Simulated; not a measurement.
# CH₃ClOS₂W: a spread of methods and bases

Aim: run CH₃ClOS₂W under a spread of inputs, and see what each costs and gives.

Computed with an electronic-structure code, Gaussian basis. Level: the settings change from run to run.

## (1) The relaxed structure

The structure was relaxed beforehand with PBE0-D4 in a triple-zeta def2 set. W takes a core potential in def2 sets; no spin-orbit term is included.

SMILES `C[O][W](=[S])(=[S])[Cl]`, 9 atoms, charge 0, spin multiplicity 1.

Atoms are counted from 1 here; the program's logs count them from 0.

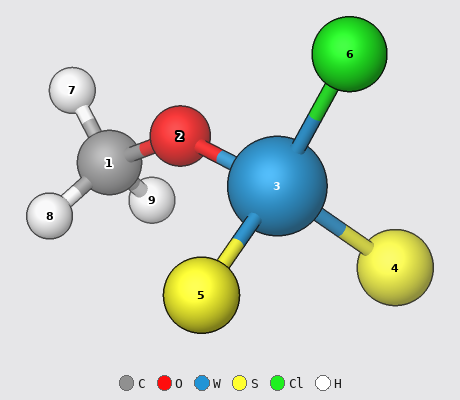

The geometry (carbon grey, oxygen red, tungsten blue, sulfur yellow, chlorine green, hydrogen white); atoms are numbered from 1 in the order of the file.

Coordinates:

```xyz
9
CH3ClOS2W
C     0.8708   -1.3781   -0.1652
O     0.3576   -0.2190    0.4390
W    -0.7386    1.2300    0.2292
S    -2.6797    0.5292   -0.2626
S    -0.0182    2.3806   -1.4014
Cl   -0.8072    2.4837    2.1061
H     1.5244   -1.8773    0.5520
H     1.4417   -1.1055   -1.0562
H     0.0491   -2.0436   -0.4409
```

## (2) rPW86-PBE/def2-TZVPD

Options: a point charge of 1.00 e beside it, D3(BJ) with three-body dispersion.

Input file in.yaml:

```yaml
crystal:
  periodic: [false, false, false]
  atoms:
    - {symbol: C, position_ang: [0.870845, -1.378087, -0.165178]}
    - {symbol: O, position_ang: [0.357552, -0.219004, 0.439047]}
    - {symbol: W, position_ang: [-0.738554, 1.229959, 0.229165]}
    - {symbol: S, position_ang: [-2.679671, 0.529176, -0.262595]}
    - {symbol: S, position_ang: [-0.018239, 2.380648, -1.401419]}
    - {symbol: Cl, position_ang: [-0.807151, 2.483662, 2.106111]}
    - {symbol: H, position_ang: [1.524363, -1.877306, 0.551953]}
    - {symbol: H, position_ang: [1.441743, -1.105460, -1.056151]}
    - {symbol: H, position_ang: [0.049113, -2.043578, -0.440932]}
basis:
  gaussian: {orbitals: def2-TZVPD, point_charges: [{charge: 1.00, position_ang: [4.948, 0.683, 0.214]}]}
hamiltonian: {xc: {name: rPW86-PBE}, dispersion: d3bjatm}
output: {forces: true}
```

Run with:

```sh
$ dft run in.yaml --threads 4 --pin off --events-out ev --progress --plain --max-ram 11315MiB
```

The program printed, cut to the lines that bear on the results:

```text
Functional definition: rPW86-PBE
  name "rPW86-PBE"
  cite "Murray, Lee & Langreth, J. Chem. Theory Comput. 5, 2754 (2009) doi:10.1021/ct900365q"
  cite "Perdew, Burke & Ernzerhof, Phys. Rev. Lett. 77, 3865 (1996) doi:10.1103/PhysRevLett.77.3865"
  parent pbe
[...]
1723 factors; their error is unknown
[...]
mean field -39200.25668778 eV, -1440.5828623878 hartree, gradient 2.7e-5 eV, S^2 0.000000; 0 other end points of the search recorded, 0 dependent functions left out
[...]
reference -39200.25686812 eV, -1440.5828690150 hartree; 40, 40 occupied and 245, 245 virtual orbitals, 1723 factors
Total energy: -39200.59173279 eV, -1440.5951750646 hartree
Atom 0 at     0.870845    -1.378087    -0.165178 Å, force     0.039164    -0.363229    -0.112018 eV/Å
Atom 1 at     0.357552    -0.219004     0.439047 Å, force     0.887289    -0.661265     0.472743 eV/Å
Atom 2 at    -0.738554     1.229959     0.229165 Å, force    -0.742747     0.589420     0.561618 eV/Å
Atom 3 at    -2.679671     0.529176    -0.262595 Å, force    -0.768625    -0.272450    -0.223692 eV/Å
Atom 4 at    -0.018239     2.380648    -1.401419 Å, force     0.525899     0.647203    -0.967402 eV/Å
Atom 5 at    -0.807151     2.483662     2.106111 Å, force     0.004866     0.309549     0.477425 eV/Å
Atom 6 at     1.524363    -1.877306     0.551953 Å, force     0.064215    -0.184427     0.134822 eV/Å
Atom 7 at     1.441743    -1.105460    -1.056151 Å, force     0.052291     0.009138    -0.256993 eV/Å
Atom 8 at     0.049113    -2.043578    -0.440932 Å, force    -0.020075    -0.139367    -0.076056 eV/Å
Dipole moment:    -0.058057    -0.552405     0.083382 e Å
```

Wall time 13 s (4 threads of Arm Neoverse V2, shared host).

Largest force 1.277 eV/Å, dipole 2.70 D.

## (3) PBE-QIDH/def2-mTZVPP

Set apart from the defaults: density fitting with def2-universal-jkfit.

Changes to in.yaml since step 2:

```diff
@@ -13,4 +13,4 @@
 basis:
-  gaussian: {orbitals: def2-TZVPD, point_charges: [{charge: 1.00, position_ang: [4.948, 0.683, 0.214]}]}
-hamiltonian: {xc: {name: rPW86-PBE}, dispersion: d3bjatm}
+  gaussian: {orbitals: def2-mTZVPP, fitting: {mean_field: def2-universal-jkfit}}
+hamiltonian: {xc: {name: PBE-QIDH}}
 output: {forces: true}
```

Same command.

The program printed, cut to the lines that bear on the results:

```text
Functional definition: PBE-QIDH
  name "PBE-QIDH"
  cite "Brémond, Sancho-García, Pérez-Jiménez & Adamo, J. Chem. Phys. 141, 031101 (2014) doi:10.1063/1.4890314"
  cite "Perdew, Burke & Ernzerhof, Phys. Rev. Lett. 77, 3865 (1996) doi:10.1103/PhysRevLett.77.3865"
[...]
817 factors; integrals over basis functions are off by at most 8.7e-1 eV
[...]
mean field -39117.94015437 eV, -1437.5577855808 hartree, gradient 9.2e-6 eV, S^2 0.000000; 0 other end points of the search recorded, 0 dependent functions left out
17 core orbitals not correlated: weight in the atoms' cores, before any rotation towards them, 1.000 or more for the frozen orbitals, at most 0.000 for the correlated occupied ones
reference -39117.94016681 eV, -1437.5577860382 hartree; 23, 23 occupied and 135, 135 virtual orbitals, 817 factors
second order -37.41347691 eV of doubles, -0.00000000 eV of singles
[...]
Total energy: -39130.41132578 eV, -1438.0160926772 hartree
Atom 0 at     0.870845    -1.378087    -0.165178 Å, force     0.099322    -0.220149    -0.110859 eV/Å
Atom 1 at     0.357552    -0.219004     0.439047 Å, force     0.185133    -0.256264     0.009742 eV/Å
Atom 2 at    -0.738554     1.229959     0.229165 Å, force     0.262995    -0.139887     0.389572 eV/Å
Atom 3 at    -2.679671     0.529176    -0.262595 Å, force    -0.654870    -0.233481    -0.193604 eV/Å
Atom 4 at    -0.018239     2.380648    -1.401419 Å, force     0.226058     0.380941    -0.570908 eV/Å
Atom 5 at    -0.807151     2.483662     2.106111 Å, force    -0.027973     0.269737     0.373420 eV/Å
Atom 6 at     1.524363    -1.877306     0.551953 Å, force    -0.109012     0.096496    -0.098148 eV/Å
Atom 7 at     1.441743    -1.105460    -1.056151 Å, force    -0.092263    -0.017442     0.145498 eV/Å
Atom 8 at     0.049113    -2.043578    -0.440932 Å, force     0.110611     0.120050     0.055287 eV/Å
Dipole moment:     0.408455    -0.612898    -0.014053 e Å
```

It took 11 s on 4 threads of Arm Neoverse V2, shared host.

Largest force 0.723 eV/Å, dipole 3.54 D.

## (4) B3LYP5/def2-TZVP

Set apart from the defaults: multiplicity 3, density fitting with def2-universal-jkfit, the search for lower states set to light.

Changes to in.yaml since step 3:

```diff
@@ -13,4 +13,6 @@
 basis:
-  gaussian: {orbitals: def2-mTZVPP, fitting: {mean_field: def2-universal-jkfit}}
-hamiltonian: {xc: {name: PBE-QIDH}}
+  gaussian: {orbitals: def2-TZVP, fitting: {mean_field: def2-universal-jkfit}}
+magnetization: {spin_polarized: true, initial_magnetization: 2}
+hamiltonian: {xc: {name: B3LYP5}}
+scf: {lower_state_search: light}
 output: {forces: true}
```

The command is unchanged.

The program printed, cut to the lines that bear on the results:

```text
Functional definition: B3LYP5
  name "B3LYP5"
  cite "Stephens, Devlin, Chabalowski & Frisch, J. Phys. Chem. 98, 11623 (1994) doi:10.1021/j100096a001"
  cite "Becke, Phys. Rev. A 38, 3098 (1988) doi:10.1103/PhysRevA.38.3098"
  cite "Lee, Yang & Parr, Phys. Rev. B 37, 785 (1988) doi:10.1103/PhysRevB.37.785"
  cite "Vosko, Wilk & Nusair, Can. J. Phys. 58, 1200 (1980) doi:10.1139/p80-159"
[...]
817 factors; integrals over basis functions are off by at most 8.7e-1 eV
[...]
mean field -39151.37607971 eV, -1438.7865331736 hartree, gradient 8.5e-6 eV, S^2 2.012278; 7 other end points of the search recorded, 0 dependent functions left out
[...]
reference -39151.37637132 eV, -1438.7865438898 hartree; 41, 39 occupied and 190, 192 virtual orbitals, 817 factors
Total energy: -39151.37637132 eV, -1438.7865438898 hartree
Atom 0 at     0.870845    -1.378087    -0.165178 Å, force     0.002369    -0.167973    -0.274906 eV/Å
Atom 1 at     0.357552    -0.219004     0.439047 Å, force     0.840119    -0.876414     0.529345 eV/Å
Atom 2 at    -0.738554     1.229959     0.229165 Å, force     0.985471     0.141059     2.579021 eV/Å
Atom 3 at    -2.679671     0.529176    -0.262595 Å, force    -2.420520    -0.736733    -0.987825 eV/Å
Atom 4 at    -0.018239     2.380648    -1.401419 Å, force     0.600465     1.360003    -2.296986 eV/Å
Atom 5 at    -0.807151     2.483662     2.106111 Å, force    -0.075117     0.449926     0.561017 eV/Å
Atom 6 at     1.524363    -1.877306     0.551953 Å, force     0.001072    -0.017073    -0.022220 eV/Å
Atom 7 at     1.441743    -1.105460    -1.056151 Å, force     0.013117    -0.091100    -0.035549 eV/Å
Atom 8 at     0.049113    -2.043578    -0.440932 Å, force     0.053022    -0.061694    -0.051896 eV/Å
Dipole moment:     0.301622    -0.518134    -0.120002 e Å
```

It took 23 s on 4 threads of Arm Neoverse V2, shared host; peak memory 0.82 GiB.

Largest force 2.764 eV/Å, dipole 2.94 D, ⟨S²⟩ 2.012.

## (5) wB97/def2-mTZVPP

Options: atoms shaken by 0.08 Å, density fitting with def2-universal-jkfit.

Input file in.yaml:

```yaml
crystal:
  periodic: [false, false, false]
  atoms:
    - {symbol: C, position_ang: [0.930738, -1.353758, -0.063895]}
    - {symbol: O, position_ang: [0.324847, -0.250987, 0.424229]}
    - {symbol: W, position_ang: [-0.745540, 1.240555, 0.255350]}
    - {symbol: S, position_ang: [-2.720131, 0.637886, -0.185903]}
    - {symbol: S, position_ang: [-0.003863, 2.322017, -1.368542]}
    - {symbol: Cl, position_ang: [-0.814001, 2.420072, 2.127213]}
    - {symbol: H, position_ang: [1.600618, -1.890699, 0.555014]}
    - {symbol: H, position_ang: [1.411547, -1.063190, -1.001190]}
    - {symbol: H, position_ang: [0.129848, -2.028812, -0.463087]}
basis:
  gaussian: {orbitals: def2-mTZVPP, fitting: {mean_field: def2-universal-jkfit}}
hamiltonian: {xc: {name: wB97}}
```

Same command.

The program printed, cut to the lines that bear on the results:

```text
Functional definition: wB97
  name "wB97"
  cite "Chai & Head-Gordon, J. Chem. Phys. 128, 084106 (2008) doi:10.1063/1.2834918"
  cite "Becke, J. Chem. Phys. 107, 8554 (1997) doi:10.1063/1.475007"
[...]
  # The coefficients of nought are those of the uniform gas.
[...]
      + integral(e_c_pw_opposite_spin*poly(b97_u_opposite, 1, cos1, cos2, cos3, cos4))
817 factors; integrals over basis functions are off by at most 8.7e-1 eV
817 factors; integrals over basis functions are off by at most 9.0e-5 eV
[...]
mean field -39156.60622176 eV, -1438.9787373486 hartree, gradient 8.0e-5 eV, S^2 0.000000; 0 other end points of the search recorded, 0 dependent functions left out
reference -39156.60621098 eV, -1438.9787369525 hartree; 40, 40 occupied and 135, 135 virtual orbitals, 817 factors
Total energy: -39156.60621098 eV, -1438.9787369525 hartree
```

Run time: 6 s. Hardware: 4 threads of Arm Neoverse V2, shared host.

## (6) B3LYP5/def2-TZVP

This run has charge -1, multiplicity 2, coordinates scaled by 0.92, high accuracy.

Input file in.yaml:

```yaml
crystal:
  periodic: [false, false, false]
  atoms:
    - {symbol: C, position_ang: [0.801177, -1.267840, -0.151964]}
    - {symbol: O, position_ang: [0.328948, -0.201484, 0.403923]}
    - {symbol: W, position_ang: [-0.679470, 1.131562, 0.210832]}
    - {symbol: S, position_ang: [-2.465298, 0.486842, -0.241587]}
    - {symbol: S, position_ang: [-0.016780, 2.190196, -1.289305]}
    - {symbol: Cl, position_ang: [-0.742579, 2.284969, 1.937622]}
    - {symbol: H, position_ang: [1.402414, -1.727122, 0.507797]}
    - {symbol: H, position_ang: [1.326403, -1.017023, -0.971659]}
    - {symbol: H, position_ang: [0.045184, -1.880092, -0.405658]}
basis:
  gaussian: {orbitals: def2-TZVP}
total_charge: -1
magnetization: {spin_polarized: true, initial_magnetization: 1}
hamiltonian: {xc: {name: B3LYP5}}
accuracy: high
```

Launched as before.

The program printed, cut to the lines that bear on the results:

```text
Functional definition: B3LYP5
  name "B3LYP5"
  cite "Stephens, Devlin, Chabalowski & Frisch, J. Phys. Chem. 98, 11623 (1994) doi:10.1021/j100096a001"
  cite "Becke, Phys. Rev. A 38, 3098 (1988) doi:10.1103/PhysRevA.38.3098"
  cite "Lee, Yang & Parr, Phys. Rev. B 37, 785 (1988) doi:10.1103/PhysRevB.37.785"
  cite "Vosko, Wilk & Nusair, Can. J. Phys. 58, 1200 (1980) doi:10.1139/p80-159"
[...]
4011 factors; integrals over basis functions are off by at most 2.2e-8 eV
[...]
mean field -39150.18008380 eV, -1438.7425811345 hartree, gradient 9.5e-8 eV, S^2 0.752877; 5 other end points of the search recorded, 0 dependent functions left out
reference -39150.18012804 eV, -1438.7425827602 hartree; 41, 40 occupied and 190, 191 virtual orbitals, 4011 factors
Total energy: -39150.18012804 eV, -1438.7425827602 hartree
```

Run time: 70 s. Hardware: 4 threads of Arm Neoverse V2, shared host; peak memory 2.1 GiB.

⟨S²⟩ 0.753.

(Continued in part 2 of 2.)
